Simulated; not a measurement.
**MgO (Fm-3m): Nb_Mg, q = −1**

One charge state (−1) of a substitutional impurity in MgO (Fm-3m), run in a cell of 54 host atoms with 1 Mg taken out and 1 Nb put in.

Method: plane-wave PAW DFT, r2SCAN; relaxation and single points of a defect supercell at fixed charge in a uniform background.

## (1) The structure

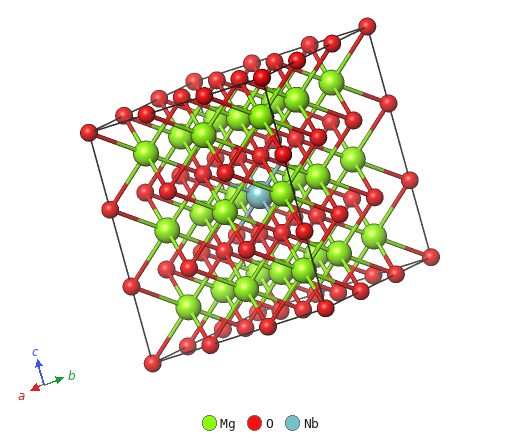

The cell as given, slightly off an axis (magnesium green, oxygen red, niobium teal). Bonds to atoms that aren't drawn are left out. Some periodic images of atoms are drawn too.

The cell holds 54 atoms: 26 Mg, 27 O and 1 Nb. Its edges and angles: a = 8.925 Å, b = 8.925 Å, c = 8.925 Å, α = 60.0°, β = 60.0°, γ = 60.0°. It derives from MgO (space group Fm-3m). Nearest the centre at fractional (0.667, 0.667, 0.333): Nb51 at 0.00 Å, O28 at 2.10 Å, O32 at 2.10 Å, O44 at 2.10 Å, O50 at 2.10 Å, O46 at 2.10 Å, O34 at 2.10 Å, Mg35 at 2.98 Å. The cell carries charge −1.

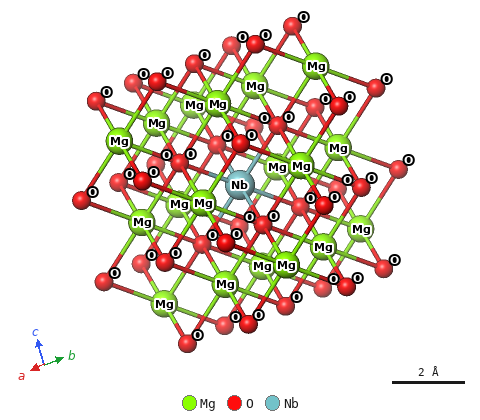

The atoms within 5 Å of the centre.

The host's dielectric constants go in as inputs: 3.24 for the electrons alone, 10.37 with the ions, from a response run on this crystal (DFPT, PBEsol) at that run's own cell.

The cell's shortest repeat is 8.9 Å.

The total moment is held at 4 μB.

## (2) Relaxation, r2SCAN

Random displacements of about 0.05 Å break the site symmetry at the start, so that the relaxation can reach a distorted minimum if there is one. Forces are taken at one point at (¼, ¼, ¼). The cell holds 1 electron more than the neutral one, with a uniform background that keeps it neutral on the whole. The moment is locked at 4 μB to get this spin state; other moments, where tried, are runs of their own.

qm1_M4.relax/input.yaml

```yaml
crystal:
  lattice:
    - [0.0, 6.31124291, 6.31124291]
    - [6.31124291, 0.0, 6.31124291]
    - [6.31124291, 6.31124291, 0.0]
  atoms:
    - { symbol: Mg, position: [0.0, 0.0, 0.0] }
    - { symbol: O, position: [0.16666667, 0.16666667, 0.16666667] }
    - { symbol: Mg, position: [0.0, 0.0, 0.33333333] }
    - { symbol: O, position: [0.16666667, 0.16666667, 0.5] }
    - { symbol: Mg, position: [0.0, 0.0, 0.66666667] }
    - { symbol: O, position: [0.16666667, 0.16666667, 0.83333333] }
    - { symbol: Mg, position: [0.0, 0.33333333, 0.0] }
    - { symbol: O, position: [0.16666667, 0.5, 0.16666667] }
    - { symbol: Mg, position: [0.0, 0.33333333, 0.33333333] }
    - { symbol: O, position: [0.16666667, 0.5, 0.5] }
    - { symbol: Mg, position: [0.0, 0.33333333, 0.66666667] }
    - { symbol: O, position: [0.16666667, 0.5, 0.83333333] }
    - { symbol: Mg, position: [0.0, 0.66666667, 0.0] }
    - { symbol: O, position: [0.16666667, 0.83333333, 0.16666667] }
    - { symbol: Mg, position: [0.0, 0.66666667, 0.33333333] }
    - { symbol: O, position: [0.16666667, 0.83333333, 0.5] }
    - { symbol: Mg, position: [0.0, 0.66666667, 0.66666667] }
    - { symbol: O, position: [0.16666667, 0.83333333, 0.83333333] }
    - { symbol: Mg, position: [0.33333333, 0.0, 0.0] }
    - { symbol: O, position: [0.5, 0.16666667, 0.16666667] }
    - { symbol: Mg, position: [0.33333333, 0.0, 0.33333333] }
    - { symbol: O, position: [0.5, 0.16666667, 0.5] }
    - { symbol: Mg, position: [0.33333333, 0.0, 0.66666667] }
    - { symbol: O, position: [0.5, 0.16666667, 0.83333333] }
    - { symbol: Mg, position: [0.33333333, 0.33333333, 0.0] }
    - { symbol: O, position: [0.5, 0.5, 0.16666667] }
    - { symbol: Mg, position: [0.33333333, 0.33333333, 0.33333333] }
    - { symbol: O, position: [0.5, 0.5, 0.5] }
    - { symbol: Mg, position: [0.33333333, 0.33333333, 0.66666667] }
    - { symbol: O, position: [0.5, 0.5, 0.83333333] }
    - { symbol: Mg, position: [0.33333333, 0.66666667, 0.0] }
    - { symbol: O, position: [0.5, 0.83333333, 0.16666667] }
    - { symbol: Mg, position: [0.33333333, 0.66666667, 0.33333333] }
    - { symbol: O, position: [0.5, 0.83333333, 0.5] }
    - { symbol: Mg, position: [0.33333333, 0.66666667, 0.66666667] }
    - { symbol: O, position: [0.5, 0.83333333, 0.83333333] }
    - { symbol: Mg, position: [0.66666667, 0.0, 0.0] }
    - { symbol: O, position: [0.83333333, 0.16666667, 0.16666667] }
    - { symbol: Mg, position: [0.66666667, 0.0, 0.33333333] }
    - { symbol: O, position: [0.83333333, 0.16666667, 0.5] }
    - { symbol: Mg, position: [0.66666667, 0.0, 0.66666667] }
    - { symbol: O, position: [0.83333333, 0.16666667, 0.83333333] }
    - { symbol: Mg, position: [0.66666667, 0.33333333, 0.0] }
    - { symbol: O, position: [0.83333333, 0.5, 0.16666667] }
    - { symbol: Mg, position: [0.66666667, 0.33333333, 0.33333333] }
    - { symbol: O, position: [0.83333333, 0.5, 0.5] }
    - { symbol: Mg, position: [0.66666667, 0.33333333, 0.66666667] }
    - { symbol: O, position: [0.83333333, 0.5, 0.83333333] }
    - { symbol: Mg, position: [0.66666667, 0.66666667, 0.0] }
    - { symbol: O, position: [0.83333333, 0.83333333, 0.16666667] }
    - { symbol: Nb, position: [0.66666667, 0.66666667, 0.33333333], spin: 4.0 }
    - { symbol: O, position: [0.83333333, 0.83333333, 0.5] }
    - { symbol: Mg, position: [0.66666667, 0.66666667, 0.66666667] }
    - { symbol: O, position: [0.83333333, 0.83333333, 0.83333333] }
  host:
    repeats: [3, 3, 3]
    atoms:
      - { symbol: Mg, position: [0.0, 0.0, 0.0] }
      - { symbol: O, position: [0.5, 0.5, 0.5] }
total_charge: -1
basis:
  ecutwfc: 500
  xc_grid: 2
hamiltonian:
  xc: r2scan
  pseudopotentials: { kind: paw, paw: { folder: soft_1 } }
kpoints:
  mp_grid: { grid: [1, 1, 1], shift: [0.25, 0.25, 0.25] }
magnetization:
  spin_polarized: true
  initial_magnetization: 4
  spin_locking: { lock_magnetization: hard }
scf:
  occupations: { method: fixed }
  max_iter: 80
output:
  forces: true
  charged_corrections:
    epsilon: 3.24
    static_epsilon: 10.37
    defect_position: [0.666667, 0.666667, 0.333333]
relax:
  f_tol: 0.02
  max_steps: 80
  random_displacement: { amplitude: 0.05, seed: 6483 }
checkpoint:
  write: "../qm1_M4.relax.run"
  compress: false
  write_wavefunctions: true
  write_every: 100000
```

Started as:

```sh
dft run input.yaml --threads 4 --pin off --max-ram 15073MiB --backend cpu --events-out ev --progress --plain --runs-dir out
```

Numbers of over 12 decimals in the logs are rounded to 6 here.

The program printed:

```text
[... repeated set-up lines and file paths are left out, and long positions are rounded to six places ...]
Warning: This run holds its total moment fixed (magnetization.spin_locking.lock_magnetization: hard) and mixes its density by anderson or broyden (scf.mixing.algorithm, typed or taken by auto). [...]
Engine: dft, aarch64-unknown-linux-gnu
Pseudopotentials: kind: paw
Pseudopotential: Mg, paw, valence charge 10, recommended cutoff 500 eV (meta_gga), soft_1/Mg.paw
Pseudopotential: O, paw, valence charge 6, recommended cutoff 500 eV (meta_gga), soft_1/O.paw
Pseudopotential: Nb, paw, valence charge 13, recommended cutoff 500 eV (meta_gga), soft_1/Nb.paw
Functional definition: r2SCAN
  parameter k0 = 0.174
  parameter k1 = 0.065
  parameter a1 = 4.9479
  exchange = r2scan_x(k0 = k0, k1 = k1, a1 = a1)
  correlation = r2scan_c
Crystal: 54 atoms, lattice volume = 502.776 Å³
Basis set: ecut = 500 eV, 12675 PW (Γ), exchange–correlation on 144×144×144 points (8 copies of the dense FFT grid, shifted against one another)
Bands: 274, of which v1, the nominal top of the filled ones, is band 218 counted from 1 (217 counted from 0)
Symmetry: 1 space group operations
k-points: 1
Non-local potential: Mg, projectors of the file, l = 0: 3, l = 1: 2, l = 2: 1
Non-local potential: O, projectors of the file, l = 0: 2, l = 1: 2, l = 2: 1
Non-local potential: Nb, projectors of the file, l = 0: 3, l = 1: 2, l = 2: 2, l = 3: 1
PAW form: soft (Blöchl's): semilocal exchange-correlation on the pseudo side does not see the compensation charge
PAW frozen core: Mg, regenerated for the run's functional (the file was generated under x = pbe(κ = 0.804, μ = 0.219515), c = pbe(β = 0.066725))
PAW frozen core: O, regenerated for the run's functional (the file was generated under x = pbe(κ = 0.804, μ = 0.219515), c = pbe(β = 0.066725))
PAW frozen core: Nb, regenerated for the run's functional (the file was generated under x = pbe(κ = 0.804, μ = 0.219515), c = pbe(β = 0.066725))
PAW one-centre angular grid: Mg, 302 points (default); XC on 224 Gauss nodes
PAW one-centre angular grid: O, 302 points (default); XC on 160 Gauss nodes
PAW one-centre angular grid: Nb, 590 points (default); XC on 160 Gauss nodes
Initial density: superposition of atomic densities (chi_scale 0.1, normalization cell, long waves kept (reshape's long-wave potential 0.06 eV rms))
Starting moments: Σ|m| = 4 μB on 1 of 54 sites
Initial wavefunctions: pseudopotential atomic-orbital guess
Functional: x = r2scan, c = r2scan; τ floored in thin density (d = 2e-4 eV/Å³)
SCF iter   1: F=—  HF=-70058.023753 eV  |F-HF|=—  |Δ(HF+E_count)|=         —  Δρ=4.44e-2 (↑3.98e-2 ↓4.44e-2)  dr2=1.47e1  dr2_τ=6.36e-1  dr2_m=2.05e0  M=4.000 μB ∫|m|=4.093 μB  β_m=1.20  ethr=3.10e-3  ⟨swp⟩=4.0  Hψ=1700  notcnv=0  defer=97
preconditioner: auto → Resta (q_TF=auto, 2.664 Å⁻¹)  ε∞=3.2  [insulator: Δε(μ)=1.870 eV  Ē_g=16.699 eV  n_scr=168 (ndim 8)  ℏωp=24.6 eV  f_vac=0.000  ε∞_Penn≈3.2]
spin=Collinear: Resta preconditioning applied to the charge; magnetization (m = ρ↑ − ρ↓) channel mixes plain (no charge-response kernel on spin).
SCF iter   2: F=—  HF=-70066.201108 eV  |F-HF|=—  |Δ(HF+E_count)|=    8.18e0  Δρ=2.57e-2 (↑2.57e-2 ↓2.56e-2)  dr2=7.55e0  dr2_τ=9.33e-2  dr2_m=7.80e-3  M=4.000 μB ∫|m|=4.084 μB  β_m=1.20  ethr=3.10e-3  ⟨swp⟩=2.0  Hψ=984  notcnv=0  defer=100  κ⁻¹=1.0e0(r=1)
SCF iter   3: F=—  HF=-70068.939430 eV  |F-HF|=—  |Δ(HF+E_count)|=    2.74e0  Δρ=1.42e-2 (↑1.42e-2 ↓1.42e-2)  dr2=2.45e0  dr2_τ=4.32e-2  dr2_m=8.80e-3  M=4.000 μB ∫|m|=4.076 μB  β_m=1.20  ethr=1.73e-3  ⟨swp⟩=3.0  Hψ=859  notcnv=0  defer=102  κ⁻¹=2.3e-1(r=2)
SCF iter   4: F=—  HF=-70070.789949 eV  |F-HF|=—  |Δ(HF+E_count)|=    1.85e0  Δρ=4.27e-3 (↑4.18e-3 ↓4.27e-3)  dr2=1.76e-1  dr2_τ=4.09e-3  dr2_m=1.84e-3  M=4.000 μB ∫|m|=4.072 μB  β_m=1.20  ethr=5.61e-4  ⟨swp⟩=2.0  Hψ=909  notcnv=0  defer=100  κ⁻¹=1.9e-2(r=3)
SCF iter   5: F=—  HF=-70070.879407 eV  |F-HF|=—  |Δ(HF+E_count)|=   8.95e-2  Δρ=2.47e-3 (↑2.46e-3 ↓2.47e-3)  dr2=5.54e-2  dr2_τ=1.17e-3  dr2_m=6.39e-5  M=4.000 μB ∫|m|=4.070 μB  β_m=1.20  ethr=4.03e-5  ⟨swp⟩=2.5  Hψ=647  notcnv=0  defer=108  κ⁻¹=4.0e-3(r=4)
SCF iter   6: F=—  HF=-70070.907512 eV  |F-HF|=—  |Δ(HF+E_count)|=   2.81e-2  Δρ=6.08e-4 (↑6.08e-4 ↓5.92e-4)  dr2=3.76e-3  dr2_τ=8.15e-5  dr2_m=7.17e-5  M=4.000 μB ∫|m|=4.067 μB  β_m=1.20  ethr=1.27e-5  ⟨swp⟩=3.0  Hψ=890  notcnv=0  defer=108  κ⁻¹=2.1e-4(r=5)
SCF iter   7: F=—  HF=-70070.912722 eV  |F-HF|=—  |Δ(HF+E_count)|=   5.21e-3  Δρ=3.41e-4 (↑3.10e-4 ↓3.41e-4)  dr2=1.06e-3  dr2_τ=2.73e-5  dr2_m=2.91e-5  M=4.000 μB ∫|m|=4.068 μB  β_m=1.20  ethr=8.63e-7  ⟨swp⟩=2.0  Hψ=687  notcnv=0  defer=108  κ⁻¹=1.3e-4(r=6)
SCF iter   8: F=—  HF=-70070.914992 eV  |F-HF|=—  |Δ(HF+E_count)|=   2.27e-3  Δρ=1.48e-4 (↑1.39e-4 ↓1.48e-4)  dr2=1.55e-4  dr2_τ=5.94e-6  dr2_m=2.00e-6  M=4.000 μB ∫|m|=4.067 μB  β_m=1.20  ethr=2.43e-7  ⟨swp⟩=2.0  Hψ=836  notcnv=0  defer=108  κ⁻¹=2.0e-5(r=7)
SCF iter   9: F=—  HF=-70070.915361 eV  |F-HF|=—  |Δ(HF+E_count)|=   3.69e-4  Δρ=6.98e-5 (↑6.98e-5 ↓6.78e-5)  dr2=3.39e-5  dr2_τ=1.34e-6  dr2_m=1.99e-7  M=4.000 μB ∫|m|=4.067 μB  β_m=1.20  ethr=3.55e-8  ⟨swp⟩=2.0  Hψ=744  notcnv=0  defer=108  κ⁻¹=3.6e-6(r=8)
SCF iter  10: F=-70070.915438 eV  HF=-70070.915431 eV  |F-HF|=7.42e-6  |Δ(HF+E_count)|=   7.04e-5  Δρ=2.14e-5 (↑2.14e-5 ↓2.12e-5)  dr2=4.17e-6  dr2_τ=1.24e-7  dr2_m=6.88e-8  M=4.000 μB ∫|m|=4.067 μB  ethr=2.29e-9  ⟨swp⟩=3.5  Hψ=1430  notcnv=0
SCF 1 converged in 10 iterations: F = -70070.915438 eV  dr2 = 4.17e-6
  greatest PAW one-centre occupation: 1.001 electrons in one spin orbital (limit 2), on the Nb atom at site 50 (counted from 0), in its partial waves of l = 0
relax step   1: F+E_penalty+E_count = -70070.91543827 eV  Δ(F+E_penalty+E_count) = +0.000e0 eV  max|allowed force component| = 3.960e0 eV/Å  Δτ_max = 0.0000 Å  (10 SCF iters, dr2 threshold 1.00e-5 eV, accepted)
[... the SCF cycles and remarks between the steps are left out from here to the last step ...]
relax step   2: F+E_penalty+E_count = -70072.13911507 eV  Δ(F+E_penalty+E_count) = -1.224e0 eV  max|allowed force component| = 9.905e-1 eV/Å  Δτ_max = 0.1147 Å  (7 SCF iters, dr2 threshold 1.00e-4 eV, accepted)
relax step   3: F+E_penalty+E_count = -70072.43606212 eV  Δ(F+E_penalty+E_count) = -2.969e-1 eV  max|allowed force component| = 4.206e-2 eV/Å  Δτ_max = 0.0537 Å  (6 SCF iters, dr2 threshold 6.13e-5 eV, accepted)
relax step   4: F+E_penalty+E_count = -70072.43607150 eV  Δ(F+E_penalty+E_count) = -9.383e-6 eV  max|allowed force component| = 4.251e-2 eV/Å  Δτ_max = 0.0000 Å  (6 SCF iters, accepted)
SCF iter   1: F=—  HF=-70072.436463 eV  |F-HF|=—  |Δ(HF+E_count)|=         —  Δρ=2.65e-4 (↑2.65e-4 ↓2.51e-4)  dr2=5.83e-4  dr2_τ=2.30e-3  dr2_m=6.22e-5  M=4.000 μB ∫|m|=4.064 μB  β_m=1.20  ethr=1.97e-6  ⟨swp⟩=5.0  Hψ=1036  notcnv=0  defer=106
SCF iter   2: F=—  HF=-70072.436483 eV  |F-HF|=—  |Δ(HF+E_count)|=   2.01e-5  Δρ=1.70e-4 (↑1.70e-4 ↓1.70e-4)  dr2=3.39e-4  dr2_τ=7.63e-6  dr2_m=5.94e-7  M=4.000 μB ∫|m|=4.064 μB  β_m=1.20  ethr=1.34e-7  ⟨swp⟩=2.0  Hψ=976  notcnv=0  defer=108  κ⁻¹=1.0e0(r=1)
SCF iter   3: F=—  HF=-70072.436499 eV  |F-HF|=—  |Δ(HF+E_count)|=   1.59e-5  Δρ=1.07e-4 (↑1.06e-4 ↓1.07e-4)  dr2=1.33e-4  dr2_τ=3.01e-6  dr2_m=1.29e-7  M=4.000 μB ∫|m|=4.064 μB  β_m=1.20  ethr=7.78e-8  ⟨swp⟩=1.5  Hψ=448  notcnv=0  defer=104  κ⁻¹=2.2e-2(r=2)
SCF iter   4: F=—  HF=-70072.436564 eV  |F-HF|=—  |Δ(HF+E_count)|=   6.44e-5  Δρ=2.30e-5 (↑2.30e-5 ↓2.25e-5)  dr2=7.06e-6  dr2_τ=1.08e-7  dr2_m=3.31e-8  M=4.000 μB ∫|m|=4.064 μB  β_m=1.20  ethr=3.06e-8  ⟨swp⟩=2.0  Hψ=879  notcnv=0  defer=104  κ⁻¹=9.5e-4(r=3)
SCF iter   5: F=—  HF=-70072.437168 eV  |F-HF|=—  |Δ(HF+E_count)|=   6.04e-4  Δρ=1.18e-5 (↑1.15e-5 ↓1.18e-5)  dr2=1.63e-6  dr2_τ=3.31e-8  dr2_m=7.05e-9  M=4.000 μB ∫|m|=4.064 μB  β_m=1.20  ethr=1.62e-9  ⟨swp⟩=2.0  Hψ=658  notcnv=0  defer=104  κ⁻¹=4.6e-4(r=4)
SCF iter   6: F=—  HF=-70072.437168 eV  |F-HF|=—  |Δ(HF+E_count)|=   6.62e-7  Δρ=6.69e-6 (↑6.48e-6 ↓6.69e-6)  dr2=4.22e-7  dr2_τ=1.01e-8  dr2_m=1.28e-9  M=4.000 μB ∫|m|=4.064 μB  β_m=1.20  ethr=3.74e-10  ⟨swp⟩=2.0  Hψ=670  notcnv=0  defer=104  κ⁻¹=5.4e-5(r=5)
SCF iter   7: F=-70072.437169 eV  HF=-70072.437168 eV  |F-HF|=4.77e-8  |Δ(HF+E_count)|=   2.20e-7  Δρ=2.46e-6 (↑2.46e-6 ↓2.39e-6)  dr2=5.49e-8  dr2_τ=1.78e-9  dr2_m=1.20e-9  M=4.000 μB ∫|m|=4.064 μB  ethr=2.29e-11  ⟨swp⟩=2.0  Hψ=1659  notcnv=0
SCF 5 converged in 7 iterations: F = -70072.437169 eV  dr2 = 5.49e-8
relax step   5: F+E_penalty+E_count = -70072.43716850 eV  Δ(F+E_penalty+E_count) = -1.097e-3 eV  max|allowed force component| = 1.506e-2 eV/Å  Δτ_max = 0.0061 Å  (7 SCF iters, accepted)
NSCF: frozen V_eff on 1 k-points
the band table was solved once a step of the walk had ended and its energy, with any forces and stress, was formed, with the checks that follow a solve (2259 applications of the Hamiltonian). They found nothing against the state; [...]
iter 1 solved again at ethr=1.26e-11 eV; its pass at ethr=3.10e-3 eV (dr2=5.51e-8 eV) is discarded
SCF iter   1: F=—  HF=-70072.437168 eV  |F-HF|=—  |Δ(HF+E_count)|=         —  Δρ=2.46e-6 (↑2.46e-6 ↓2.39e-6)  dr2=5.49e-8  dr2_τ=1.78e-9  dr2_m=1.20e-9  M=4.000 μB ∫|m|=4.064 μB  β_m=1.20  ethr=1.26e-11  ⟨swp⟩=1.0  Hψ=1528  notcnv=0
SCF iter   2: F=-70072.437169 eV  HF=-70072.437168 eV  |F-HF|=2.73e-8  |Δ(HF+E_count)|=   2.51e-8  Δρ=1.78e-6 (↑1.78e-6 ↓1.78e-6)  dr2=3.19e-8  dr2_τ=8.63e-10  dr2_m=3.09e-11  M=4.000 μB ∫|m|=4.064 μB  ethr=1.26e-11  ⟨swp⟩=3.0  Hψ=1109  notcnv=0
SCF 6 converged in 2 iterations: F = -70072.437169 eV  dr2 = 3.19e-8
NSCF: frozen V_eff on 1 k-points
the band table was solved once a step of the walk had ended and its energy, with any forces and stress, was formed, with the checks that follow a solve (1599 applications of the Hamiltonian). They found nothing against the state; [...]
SCF converged after 2 iterations
Stability not checked: this state was not tested for a lower state beside it, because the mixer in use, unlike msr1, does not test its closes by its own steps (another_mixer; see scf.mixing.algorithm and scf.lower_state_search)
Magnetization: 4.0000 μB (220.0000 up, 216.0000 down)
Absolute magnetization: 4.0670 μB (∫|ρ↑−ρ↓|, with the PAW one-centre terms)
Spin contamination: 0.0079 ħ² per cell (⟨S²⟩ above its minimum at these occupations)
Per-site moments (μB) at R_I (Å): [(0.00413489, 0.829228), (0.00900868, 0.863339), (0.00551191, 0.867205), [... 51 left out ...]
Free energy (F): -70072.437169 eV
Harris-Foulkes:  -70072.437168 eV  (|F-HF|=2.73e-8)
Internal energy: -70072.437169 eV  (E = F + TS)
E sigma→0 (E₀):  -70072.437169 eV
Fermi energy:    14.065459 (↑ 14.065459, ↓ 8.035003) eV
--- Per-component energies (eV) ---
  E_band       = -8112.556919
  E_kinetic    = 6937.674972
  E_local      = -44745.419861  (includes V_loc(G=0)·N_el)
  E_nonlocal   = 6568.706343
  E_hartree    = 14879.633546
  E_xc         = -2812.926590
  E_vxc        = -4043.688298  (∫ρ·V_xc dr)
  E_paw        = -15465.719097  (= ΣΔE_a)
  E_vpaw       = -2846.474279  (= ΣTr[D̂ρ^β])
  E_aug_tail   = 0.007417  (compensation charges beyond the density's cutoff)
  E_vtau       = 257.369123  (kinetic-family band-sum trace: ∫τ·v_τ [+ j·A + Jᵃ·Aᵃ] dr)
  E_ewald      = -35432.657648
  E_core_change = -1.736250  (= ΣΔE_core)
  E_smearing   = -0.000000  (= −TS)
  E_closure    = 0.000000  (closes the sum)
  E_deformation_potential = -18.790073  (in the stress; not in F)
  Σ components = -70072.437169   (vs F -70072.437169, Δ=0.00e0)
--- Forces (eV/Å), atoms counted from 1 ---
  atom   1  Mg     0.00108496    -0.00095298    -0.00178729
  atom   2  O      0.00170223     0.00173620    -0.00190611
  [... 25 atoms left out ...]
  atom  28  O      0.00215715     0.01492656    -0.00000680
  [... 3 atoms left out ...]
  atom  32  O     -0.01179993     0.00164674     0.01437225
  [... 1 atom left out ...]
  atom  34  O      0.00161950     0.01216580    -0.00328492
  atom  35  Mg     0.00039754     0.00127613    -0.00141863
  [... 8 atoms left out ...]
  atom  44  O      0.00093947    -0.01105885     0.00184537
  [... 1 atom left out ...]
  atom  46  O      0.01116002     0.00092461    -0.01528560
  atom  47  Mg     0.00031583     0.00217643    -0.00189286
  [... 2 atoms left out ...]
  atom  50  O     -0.00212071    -0.01441989    -0.00004602
  atom  51  Nb    -0.00088300    -0.00055838    -0.00020707
  [... 1 atom left out ...]
  atom  53  Mg     0.00084614     0.00264187    -0.00141334
  [... 1 atom left out ...]
  max |Σ_I F_I| component: 3.45e-2 eV/Å
--- Charged-cell corrections in eV (Makov–Payne, q = -1.000 e, ε = 10.370) ---
  F (periodic)     = -70072.437169  (uncorrected; the corrections below are reported, never added to it)
  E_corr1          = +0.252188  (monopole, q²α_M/2εL)
  F Makov-Payne    = -70072.184980  (F + E_corr1; no measured alignment; for a localised charge, not one spread in a band: unchecked)
  no potential alignment in this run, which stands beside a crystal: run the host's input off dft write-host-input, and read the two finished runs by dft place-levels (neither reads a slab, a wire or a sheet, whose cell leaves a vacuum)
--- Band table (eV) ---
  k-point 0 ↑: bands = ["-66.8797", "-66.8780", "-66.8763", "-66.8746", [... 266 left out ...] "21.7014", "21.7515", "21.7977", "21.8005"]
  k-point 0 ↓: bands = ["-66.8751", "-66.8733", "-66.8717", "-66.8700", [... 266 left out ...] "21.8131", "21.8770", "21.9317", "21.9349"]
--- Relaxed structure (5 steps of the walk, 5 accepted, 0 SCFs on fresh bases) ---
  F+E_penalty+E_count = -70072.43716850 eV   max|allowed force component| = 1.506e-2 eV/Å
  atoms:
    - { symbol: Mg, position: [0.001274, 0.000851, -0.000484] }
    - { symbol: O, position: [0.166681, 0.166290, 0.167199] }
    [... 25 atoms left out ...]
    - { symbol: O, position: [0.491236, 0.491149, 0.509570] }
    [... 3 atoms left out ...]
    - { symbol: O, position: [0.491050, 0.841950, 0.159100] }
    [... 1 atom left out ...]
    - { symbol: O, position: [0.490929, 0.841761, 0.509216] }
    - { symbol: Mg, position: [0.331450, 0.666344, 0.669251] }
    [... 8 atoms left out ...]
    - { symbol: O, position: [0.842491, 0.490824, 0.158948] }
    [... 1 atom left out ...]
    - { symbol: O, position: [0.842290, 0.490696, 0.509077] }
    - { symbol: Mg, position: [0.666703, 0.331141, 0.669215] }
    [... 2 atoms left out ...]
    - { symbol: O, position: [0.842154, 0.841453, 0.158640] }
    - { symbol: Nb, position: [0.666691, 0.666309, 0.334076] }
    [... 1 atom left out ...]
    - { symbol: Mg, position: [0.666634, 0.666274, 0.669146] }
    [... 1 atom left out ...]
```

Run time: 2.3 min. Hardware: 4 threads of Arm Neoverse V1, shared host; peak memory 2.5 GiB.

(Part 1 of 2 ends here.)

[Logs are printed without paths, hosts, clocks, repeated set-up lines and the standing remarks that a program may print on its own settings, such as how far it seeks lower states.]

[Hosts, paths, dates, database ids (printed as entryN), source tags and the programs' standing remarks are cut or masked in the printed files.]

[A defect's name tells the site on which it was built; relaxed atoms can leave that site.]

[For some hosts the program warned that the k-mesh of the response run may be too coarse for force constants and the static dielectric constant; such warnings are not shown here.]
